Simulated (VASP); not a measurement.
# LaCo3CuNi: convergence with the SCF solver and SCF threshold, part 3 of 5

A convergence test on LaCo3CuNi: the SCF solver and SCF threshold. The series runs use PBE, on a cell relaxed with PBE. The cell is invented: it takes the structure of a Materials Project entry for LaCuNi4 (space group 187 there), with some of its atoms replaced by other elements, volume scaled by an estimate. It may not be a known or stable phase.

VASP 6.6.1; PBE, spin-polarised from a ferromagnetic start; plane waves and PAW (La, Cu, Ni, Co); invented cell.

So far. Step 4 (SCF solver: ALGO = Normal): The series starts at -5.9454 eV an atom and 0.03 GPa, after 21 cycles in 36 s. Step 5 (SCF solver: ALGO = Fast): Against the first of the series the energy moves by +0.01 meV an atom and the pressure by +0.37 GPa, after 79 cycles in 2 min. The relaxed cell has a = 4.984, c = 4.079 Å (conventional setting).

**6. SCF solver: ALGO = VeryFast**

Input file INCAR:

```
SYSTEM = LaCo3CuNi
PREC = Accurate
ENCUT = 400
EDIFF = 1E-06
NELM = 100
ISMEAR = -1
SIGMA = 0.05
LREAL = .FALSE.
ALGO = VeryFast
GGA = PE
ISPIN = 2
MAGMOM = 0 0.6 1 2 2 2
LMAXMIX = 6
LORBIT = 11
LWAVE = .FALSE.
LCHARG = .FALSE.
KPAR = 2
ISIF = 2
```

Input file POSCAR:

```
LaCo3CuNi
1.0
    4.9842140932     -0.0000000023      0.0000000000
   -2.4921065505      4.3164554147      0.0000000000
    0.0000000000      0.0000000000      4.0789452858
La Cu Ni Co
1 1 1 3
Direct
    0.6666666700      0.3333333300      0.0000000000
    0.0000000000      0.0000000000      0.0000000000
    0.3333333300      0.6666666700      0.0000000000
    0.6636453550      0.8318226725      0.5000000000
    0.1681773275      0.8318226725      0.5000000000
    0.1681773275      0.3363546450      0.5000000000
```

Input file KPOINTS:

```
Automatic mesh
0
Gamma
5 5 5
0 0 0
```

The projector-augmented-wave data sets are La, Cu, Ni and Co (PBE family, release 64).

Run with:

```
> mpirun -np 2 vasp_std
```

What it wrote:

```text
[... set-up lines as in an earlier step ...]
 entering main loop
       N       E                     dE             d eps       ncg     rms          rms(c)
RMM:   1     0.362798645664E+03    0.36280E+03   -0.17405E+04  1170   0.178E+03
RMM:   2     0.565089918316E+02   -0.30629E+03   -0.31186E+03  1170   0.303E+02
RMM:   3     0.124093869719E+02   -0.44100E+02   -0.39453E+02  1170   0.193E+02
RMM:   4    -0.140404021243E+02   -0.26450E+02   -0.14373E+02  1170   0.128E+02
[...]
RMM:  51    -0.353702382738E+02   -0.21521E-02   -0.22169E-02  3678   0.181E-01    0.576E-01
RMM:  52    -0.353724785622E+02   -0.22403E-02   -0.22248E-02  3494   0.170E-01    0.581E-01
RMM:  53    -0.353744378940E+02   -0.19593E-02   -0.19662E-02  3442   0.159E-01    0.586E-01
WARNING in EDDRMM: call to ZHEGV failed, returncode =   6  3     11
RMM:  54    -0.353764413708E+02   -0.20035E-02   -0.19898E-02  3828   0.162E-01    0.588E-01
RMM:  55    -0.353782194032E+02   -0.17780E-02   -0.17915E-02  3460   0.145E-01    0.594E-01
RMM:  56    -0.353800234042E+02   -0.18040E-02   -0.17994E-02  3367   0.138E-01    0.599E-01
RMM:  57    -0.353813758042E+02   -0.13524E-02   -0.15397E-02  4332   0.212E-01    0.622E-01
RMM:  58    -0.353830579999E+02   -0.16822E-02   -0.16135E-02  3712   0.163E-01    0.615E-01
RMM:  59    -0.353844714828E+02   -0.14135E-02   -0.14589E-02  3486   0.124E-01    0.620E-01
RMM:  60    -0.353859317640E+02   -0.14603E-02   -0.15642E-02  4089   0.170E-01    0.633E-01
RMM:  61    -0.353872839891E+02   -0.13522E-02   -0.12496E-02  3897   0.167E-01    0.625E-01
WARNING in EDDRMM: call to ZHEGV failed, returncode =   6  3     12
RMM:  62    -0.353886476389E+02   -0.13636E-02   -0.13224E-02  3929   0.119E-01    0.625E-01
RMM:  63    -0.353893613114E+02   -0.71367E-03   -0.11136E-02  4343   0.210E-01    0.664E-01
RMM:  64    -0.353906591951E+02   -0.12979E-02   -0.12599E-02  3845   0.113E-01    0.665E-01
RMM:  65    -0.353919386233E+02   -0.12794E-02   -0.11519E-02  3376   0.967E-02    0.658E-01
RMM:  66    -0.353933099647E+02   -0.13713E-02   -0.13215E-02  3184   0.937E-02    0.664E-01
RMM:  67    -0.353948196726E+02   -0.15097E-02   -0.14146E-02  3152   0.891E-02    0.674E-01
RMM:  68    -0.353979538335E+02   -0.31342E-02   -0.18892E-02  4666   0.452E-01    0.635E-01
RMM:  69    -0.354000275172E+02   -0.20737E-02   -0.20229E-02  4267   0.133E-01    0.673E-01
RMM:  70    -0.354021379017E+02   -0.21104E-02   -0.20732E-02  3938   0.106E-01    0.707E-01
WARNING in EDDRMM: call to ZHEGV failed, returncode =   6  3      5
RMM:  71    -0.354038832731E+02   -0.17454E-02   -0.16988E-02  3456   0.878E-02    0.723E-01
RMM:  72    -0.354059195594E+02   -0.20363E-02   -0.19810E-02  3131   0.815E-02    0.743E-01
RMM:  73    -0.354068494297E+02   -0.92987E-03   -0.42971E-02  4676   0.136E+00    0.113E+00
RMM:  74    -0.354047324071E+02    0.21170E-02   -0.26391E-02  4674   0.970E-01    0.966E-01
[...]
RMM:  82    -0.354174639413E+02   -0.10250E-02   -0.95974E-03  4406   0.127E-01    0.806E-01
RMM:  83    -0.354183695138E+02   -0.90557E-03   -0.91872E-03  4037   0.831E-02    0.814E-01
RMM:  84    -0.354191877433E+02   -0.81823E-03   -0.80933E-03  3640   0.723E-02    0.819E-01
WARNING in EDDRMM: call to ZHEGV failed, returncode =   6  3     28
RMM:  85    -0.354199251848E+02   -0.73744E-03   -0.77213E-03  3697   0.726E-02    0.825E-01
RMM:  86    -0.354205217340E+02   -0.59655E-03   -0.70325E-03  4221   0.951E-02    0.845E-01
RMM:  87    -0.354209667540E+02   -0.44502E-03   -0.67629E-03  4314   0.981E-02    0.871E-01
RMM:  88    -0.354212759155E+02   -0.30916E-03   -0.59697E-03  4438   0.963E-02    0.907E-01
[...]
RMM:  98    -0.354251875797E+02    0.56913E-03   -0.46214E-03  4613   0.398E-01    0.891E-01
RMM:  99    -0.354253866038E+02   -0.19902E-03   -0.30451E-03  4279   0.840E-02    0.904E-01
RMM: 100    -0.354256419497E+02   -0.25535E-03   -0.22836E-03  4053   0.662E-02
 -----------------------------------------------------------------------------
|                                                                             |
|           W    W    AA    RRRRR   N    N  II  N    N   GGGG   !!!           |
|           W    W   A  A   R    R  NN   N  II  NN   N  G    G  !!!           |
|           W    W  A    A  R    R  N N  N  II  N N  N  G       !!!           |
|           W WW W  AAAAAA  RRRRR   N  N N  II  N  N N  G  GGG   !            |
|           WW  WW  A    A  R   R   N   NN  II  N   NN  G    G                |
|           W    W  A    A  R    R  N    N  II  N    N   GGGG   !!!           |
|                                                                             |
|     The electronic self-consistency was not achieved in the given           |
|     number of steps (NELM). The forces and other quantities evaluated       |
|     might not be reliable so examine the results carefully. If you find     |
|     spurious results, we suggest increasing NELM, if you were close to      |
|     convergence or switching to a different ALGO or adjusting the           |
|     density mixing parameters otherwise.                                    |
|                                                                             |
 -----------------------------------------------------------------------------

   1 F= -.35425642E+02 E0= -.35398560E+02  d E =-.541635E-01  mag=     2.0444
```

Wall time 3 min (2 MPI ranks of Intel Xeon 6975P-C (Granite Rapids), shared host); peak memory 0.53 GiB.

OUTCAR, selected parts (step 6):

```text
 spin component 1
 k-point     1 :       0.0000    0.0000    0.0000
  band No.  band energies     occupation
    ...
     25       8.2720      1.00000
     26       8.2720      1.00000
     27       8.3401      1.00000
     28       8.6532      0.99965
     29       8.6532      0.99965
     30       9.2717      0.01197
     31       9.2773      0.01073
     32      10.2678      0.00000
     33      10.4645      0.00000
     34      11.4702      0.00000
    ...

 k-point     2 :       0.2000    0.0000    0.0000
  band No.  band energies     occupation
    ...
     27       8.2190      1.00000
     28       8.2773      1.00000
     29       8.6634      0.99957
     30       8.6668      0.99954
     31       8.8658      0.97599
     32      10.3631      0.00000
     33      10.5222      0.00000
     34      10.5788      0.00000
     35      11.5631      0.00000
     36      12.2710      0.00000
    ...

  Total        0.8466228      0.8466225     -0.0756374      0.0000001      0.0000000      0.0000000
  in kB       15.4571246     15.4571202     -1.3809423      0.0000018      0.0000000      0.0000000
  external PRESSURE =       9.8444342 kB  Pullay stress =       0.0000000 kB

 POSITION                                       TOTAL-FORCE (eV/Angst)
 -----------------------------------------------------------------------------------
      2.49211      1.43882      0.00000         0.000000      0.000000     -0.000000
      0.00000      0.00000      0.00000         0.000000      0.000000     -0.000000
      0.00000      2.87764      0.00000         0.000000      0.000000     -0.000000
      1.23476      3.59053      2.03947         0.027500      0.015877     -0.000000
     -1.23476      3.59053      2.03947        -0.027500      0.015877     -0.000000
      0.00000      1.45186      2.03947        -0.000000     -0.031754      0.000000
 -----------------------------------------------------------------------------------
    total drift:                               -0.000027      0.000017      0.000000

  FREE ENERGIE OF THE ION-ELECTRON SYSTEM (eV)
  ---------------------------------------------------
  free  energy   TOTEN  =       -35.4256419497 eV

  energy  without entropy=      -35.3714784160  energy(sigma->0) =      -35.39856018

 magnetization (x)
# of ion       s       p       d       f       tot
--------------------------------------------------
    1       -0.005  -0.012  -0.091  -0.019  -0.127
    2       -0.011  -0.029   0.027   0.000  -0.012
    3       -0.012  -0.034   0.103   0.000   0.056
    4       -0.004  -0.021   0.901   0.000   0.876
    5       -0.004  -0.021   0.901   0.000   0.876
    6       -0.004  -0.021   0.901   0.000   0.876
--------------------------------------------------
tot         -0.040  -0.136   2.742  -0.019   2.547

[... 8 parts as in an earlier step ...]

[... 16 further parts left out ...]
[key lines of the parts left out:]
E-fermi :   9.0511
```

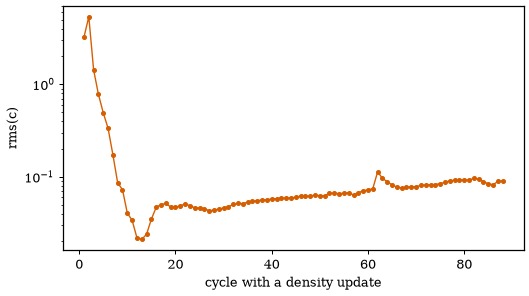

The change of the charge density, rms(c), over the last cycles.

EDIFF was not reached within NELM cycles, so the run counts as unconverged.

At the end rms(c) stands at 9e-02, with no steady fall over the second half of the cycles shown.

**7. SCF solver: ALGO = All**

INCAR, as its differences from that of step 6:

```diff
@@ -8,3 +8,3 @@
 LREAL = .FALSE.
-ALGO = VeryFast
+ALGO = All
 GGA = PE
```

POSCAR is that of step 6.

KPOINTS is that of step 6.

Run with:

```
> mpirun -np 2 vasp_std
```

What it wrote:

```text
[... set-up lines as in an earlier step ...]
 entering main loop
       N       E                     dE             d eps       ncg     rms           ort
DAV:   1     0.434333016094E+03    0.43433E+03   -0.22298E+04   585   0.215E+03
DAV:   2     0.239915051662E+02   -0.41034E+03   -0.38854E+03   585   0.368E+02
DAV:   3    -0.345268114357E+02   -0.58518E+02   -0.53027E+02   585   0.166E+02
DAV:   4    -0.446060557587E+02   -0.10079E+02   -0.94708E+01   585   0.548E+01
DAV:   5    -0.452081631509E+02   -0.60211E+00   -0.58546E+00   585   0.157E+01
SDA:   6     0.623730193263E+02    0.10758E+03   -0.58546E+00   585   0.271E+04   0.000E+00
 gam= 0.000 g(H,U,f)=  0.119E+04 0.131E+04 0.216E+03 ort(H,U,f) = 0.000E+00 0.000E+00 0.000E+00
 gam= 0.000 trial= 0.400  step=  0.1689 mean=  0.4000
SDA:   7     0.307215884218E+00   -0.62066E+02   -0.22881E+03   585   0.423E+03  -0.679E+03
 gam= 0.000 g(H,U,f)=  0.313E+03 0.102E+03 0.900E+01 ort(H,U,f) =-0.549E+03-0.118E+03-0.120E+02
 gam= 0.000 trial= 0.377  step=  0.1418 mean=  0.3769
[...]
gam= 0.472 trial= 0.350  step=  0.3699 mean=  0.3505
CGA:  42    -0.357014793739E+02   -0.20467E-05   -0.20398E-05   585   0.922E-05   0.651E-06
 gam= 0.853 g(H,U,f)=  0.695E-05 0.209E-05 0.183E-06 ort(H,U,f) = 0.174E-05-0.106E-05-0.349E-07
 gam= 0.853 trial= 0.352  step=  0.4724 mean=  0.3524
CGA:  43    -0.357014816756E+02   -0.23017E-05   -0.23099E-05   585   0.565E-05  -0.120E-06
 gam= 0.612 g(H,U,f)=  0.400E-05 0.156E-05 0.820E-07 ort(H,U,f) = 0.181E-06-0.359E-06 0.588E-07
 gam= 0.612 trial= 0.364  step=  0.2712 mean=  0.3644
CGA:  44    -0.357014824357E+02   -0.76007E-06   -0.75576E-06   585   0.667E-05  -0.928E-07
 gam= 1.182 g(H,U,f)=  0.376E-05 0.263E-05 0.286E-06 ort(H,U,f) = 0.129E-05-0.119E-05-0.187E-06
 gam= 1.182 trial= 0.355  step=  0.4030 mean=  0.3551
CGA:  45    -0.357014837583E+02   -0.13227E-05   -0.13229E-05   585   0.272E-05   0.199E-07
 gam= 0.407 g(H,U,f)=  0.239E-05 0.312E-06 0.163E-07 ort(H,U,f) = 0.107E-06-0.824E-07-0.500E-08
 gam= 0.407 trial= 0.360  step=  0.5760 mean=  0.3599
CGA:  46    -0.357014845496E+02   -0.79128E-06   -0.78440E-06   585   0.347E-05   0.572E-07
 gam= 1.279 g(H,U,f)=  0.214E-05 0.123E-05 0.104E-06 ort(H,U,f) = 0.311E-06-0.232E-06-0.218E-07
 gam= 1.279 trial= 0.382  step=  0.3024 mean=  0.3815
 final diagonalization occupied
   1 F= -.35701485E+02 E0= -.35672523E+02  d E =-.579221E-01  mag=     3.8840
```

Elapsed: 63 s, on 2 MPI ranks; peak memory 0.61 GiB; 2.1 min of CPU time.

From OUTCAR (step 7):

```text
  Total        0.0129156      0.0129156     -0.0093558      0.0000000      0.0000000      0.0000000
  in kB        0.2358052      0.2358051     -0.1708122      0.0000000      0.0000000      0.0000000
  external PRESSURE =       0.1002660 kB  Pullay stress =       0.0000000 kB

 POSITION                                       TOTAL-FORCE (eV/Angst)
 -----------------------------------------------------------------------------------
      2.49211      1.43882      0.00000         0.000000      0.000000      0.000000
      0.00000      0.00000      0.00000         0.000000      0.000000      0.000000
      0.00000      2.87764      0.00000         0.000000      0.000000      0.000000
      1.23476      3.59053      2.03947         0.003267      0.001886      0.000000
     -1.23476      3.59053      2.03947        -0.003267      0.001886      0.000000
      0.00000      1.45186      2.03947        -0.000000     -0.003772     -0.000000
 -----------------------------------------------------------------------------------
    total drift:                               -0.000020      0.000013      0.000000

  FREE ENERGIE OF THE ION-ELECTRON SYSTEM (eV)
  ---------------------------------------------------
  free  energy   TOTEN  =       -35.7014845496 eV

  energy  without entropy=      -35.6435624322  energy(sigma->0) =      -35.67252349

[... 3 parts as in an earlier step ...]

[... 1 further part left out ...]
[key lines of the parts left out:]
E-fermi :   9.1292
```

Against the first of the series the energy stays within 0.01 meV an atom; the pressure moves by -0.02 GPa, after 46 cycles in 63 s.

**8. SCF solver: ALGO = Damped**

INCAR, as its differences from that of step 7:

```diff
@@ -8,3 +8,3 @@
 LREAL = .FALSE.
-ALGO = All
+ALGO = Damped
 GGA = PE
```

POSCAR is that of step 7.

KPOINTS is that of step 7.

Run with:

```
> mpirun -np 2 vasp_std
```

What it wrote:

```text
[... set-up lines as in an earlier step ...]
 entering main loop
       N       E                     dE             d eps       ncg     rms           ort
DAV:   1     0.660280994533E+03    0.66028E+03   -0.19616E+04   585   0.215E+03
DAV:   2     0.269356183394E+03   -0.39092E+03   -0.37523E+03   585   0.478E+02
DAV:   3     0.530680110193E+02   -0.21629E+03   -0.20255E+03   585   0.269E+02
DAV:   4    -0.100636525820E+02   -0.63132E+02   -0.60145E+02   585   0.147E+02
[...]
DMP:  98     0.138023965310E+02   -0.14865E+03   -0.25891E+02   585   0.108E+03  -0.113E+03
DMP:  99    -0.395504633508E+01   -0.17757E+02   -0.43663E+02   585   0.980E+02   0.292E+02
DMP: 100     0.154885585788E+02    0.19444E+02   -0.30189E+03   585   0.862E+03  -0.281E+03
 final diagonalization occupied
 [... a notice as in an earlier step ...]

   1 F= 0.15488559E+02 E0= 0.15532257E+02  d E =-.873966E-01  mag=     0.3845
```

The job ended after 91 s (2 MPI ranks; peak memory 0.62 GiB).

Parts of OUTCAR (step 8):

```text
 spin component 1
 k-point     1 :       0.0000    0.0000    0.0000
  band No.  band energies     occupation
    ...
     23      17.9142      1.00000
     24      18.7753      1.00000
     25      18.8539      1.00000
     26      10.1783      0.99999
     27      21.6204      0.89981
     28      22.0529      0.21620
     29      21.8027      0.15454
     30      20.8877      0.11210
     31      17.8365      0.00211
     32      24.1372      0.00000
    ...

 k-point     2 :       0.2000    0.0000    0.0000
  band No.  band energies     occupation
    ...
     25      18.6898      1.00000
     26      18.8994      1.00000
     27      21.1318      0.97868
     28      20.9257      0.95391
     29      20.8984      0.81165
     30      20.4231      0.05243
     31      20.7053      0.00045
     32      16.5334      0.00000
     33      16.3782      0.00000
     34      20.7617      0.00000
    ...

  Total      104.5885429    104.5885134     71.8479461      0.0000120      0.0000000     -0.0000000
  in kB     1909.5140894   1909.5135506   1311.7561590      0.0002186      0.0000000     -0.0000000
  external PRESSURE =    1710.2612664 kB  Pullay stress =       0.0000000 kB

 POSITION                                       TOTAL-FORCE (eV/Angst)
 -----------------------------------------------------------------------------------
      2.49211      1.43882      0.00000        -0.000000      0.000000     -0.000000
      0.00000      0.00000      0.00000        -0.000000      0.000000     -0.000000
      0.00000      2.87764      0.00000         0.000000      0.000000     -0.000000
      1.23476      3.59053      2.03947       -23.846424    -13.767737      0.000000
     -1.23476      3.59053      2.03947        23.846421    -13.767737      0.000000
      0.00000      1.45186      2.03947         0.000003     27.535473     -0.000000
 -----------------------------------------------------------------------------------
    total drift:                               -0.000005      0.000013      0.000000

  FREE ENERGIE OF THE ION-ELECTRON SYSTEM (eV)
  ---------------------------------------------------
  free  energy   TOTEN  =        15.4885585788 eV

  energy  without entropy=       15.5759552052  energy(sigma->0) =       15.53225689

 magnetization (x)
# of ion       s       p       d       f       tot
--------------------------------------------------
    1       -0.001  -0.001  -0.008  -0.026  -0.036
    2        0.001  -0.001   0.081   0.000   0.080
    3        0.000   0.000   0.009   0.000   0.009
    4       -0.000  -0.002   0.116   0.000   0.114
    5       -0.000  -0.002   0.116   0.000   0.114
    6       -0.000  -0.002   0.116   0.000   0.114
--------------------------------------------------
tot         -0.000  -0.007   0.429  -0.026   0.395

[... 8 parts as in an earlier step ...]

[... 16 further parts left out ...]
[key lines of the parts left out:]
E-fermi :  11.1782
```

The electronic loop ended without reaching EDIFF, so its numbers are not used.

**9. SCF solver: AMIX = 0.1, BMIX = 0.01**

INCAR, as its differences from that of step 8:

```diff
@@ -8,3 +8,3 @@
 LREAL = .FALSE.
-ALGO = Damped
+ALGO = Normal
 GGA = PE
@@ -18 +18,3 @@
 ISIF = 2
+AMIX = 0.1
+BMIX = 0.01
```

POSCAR is that of step 8.

KPOINTS is that of step 8.

Run with:

```
> mpirun -np 2 vasp_std
```

What it wrote:

```text
[... set-up lines as in an earlier step ...]
 entering main loop
       N       E                     dE             d eps       ncg     rms          rms(c)
[... 5 cycles as in an earlier step ...]
DAV:   6    -0.353562046239E+02    0.98520E+01   -0.56713E+01  4560   0.909E+01    0.117E+01
DAV:   7    -0.364602346771E+02   -0.11040E+01   -0.17023E+01  4263   0.525E+01    0.101E+01
DAV:   8    -0.361640776935E+02    0.29616E+00   -0.11472E+00  3172   0.194E+01    0.714E+00
DAV:   9    -0.358732764754E+02    0.29080E+00   -0.13202E+00  4077   0.141E+01    0.569E+00
[...]
DAV:  21    -0.357014871342E+02    0.11843E-05   -0.67172E-05  3481   0.861E-02    0.181E-02
DAV:  22    -0.357014874919E+02   -0.35762E-06   -0.17514E-05  4211   0.519E-02    0.168E-02
DAV:  23    -0.357014871991E+02    0.29279E-06   -0.53061E-06  2873   0.247E-02
   1 F= -.35701487E+02 E0= -.35672526E+02  d E =-.579228E-01  mag=     3.8836
```

It took 38 s on 2 MPI ranks; peak memory 0.5 GiB; 75 s of CPU time.

OUTCAR, selected parts (step 9):

```text
  Total       -0.0916075     -0.0916075     -0.1058280     -0.0000000      0.0000000      0.0000000
  in kB       -1.6725143     -1.6725138     -1.9321439     -0.0000002      0.0000000      0.0000000
  external PRESSURE =      -1.7590574 kB  Pullay stress =       0.0000000 kB

 POSITION                                       TOTAL-FORCE (eV/Angst)
 -----------------------------------------------------------------------------------
      2.49211      1.43882      0.00000        -0.000000     -0.000000     -0.000000
      0.00000      0.00000      0.00000        -0.000000      0.000000     -0.000000
      0.00000      2.87764      0.00000        -0.000000      0.000000     -0.000000
      1.23476      3.59053      2.03947         0.003559      0.002055      0.000000
     -1.23476      3.59053      2.03947        -0.003559      0.002055      0.000000
      0.00000      1.45186      2.03947        -0.000000     -0.004109     -0.000000
 -----------------------------------------------------------------------------------
    total drift:                               -0.000020      0.000013      0.000000

  FREE ENERGIE OF THE ION-ELECTRON SYSTEM (eV)
  ---------------------------------------------------
  free  energy   TOTEN  =       -35.7014871991 eV

  energy  without entropy=      -35.6435644424  energy(sigma->0) =      -35.67252582

 magnetization (x)
# of ion       s       p       d       f       tot
--------------------------------------------------
    1       -0.007  -0.017  -0.135  -0.027  -0.186
    2       -0.012  -0.039   0.043   0.000  -0.009
    3       -0.014  -0.046   0.334   0.000   0.274
    4       -0.004  -0.025   1.406   0.000   1.378
    5       -0.004  -0.025   1.406   0.000   1.378
    6       -0.004  -0.025   1.406   0.000   1.378
--------------------------------------------------
tot         -0.045  -0.177   4.461  -0.027   4.213

[... 2 parts as in an earlier step ...]

[... 1 further part left out ...]
[key lines of the parts left out:]
E-fermi :   9.1298
```

Against the first of the series the energy stays within 0.01 meV an atom; the pressure moves by -0.21 GPa, after 23 cycles in 38 s.

(Continued in part 4 of 5.)

[Lines on the potential files, build, host, timing and source positions are cut from VASP's logs without a mark.]

[Logs are printed without paths, hosts, clocks, repeated set-up lines and the standing remarks that a program may print on its own settings, such as how far it seeks lower states.]

[Hosts, paths, dates, database ids (printed as entryN), source tags and the programs' standing remarks are cut or masked in the printed files.]

[A measured line is paired with the nearest computed mode of its activity, which favours agreement.]

[In band tables of VASP the shares of atoms and orbitals are scaled to a sum of 1 inside the atoms' spheres.]
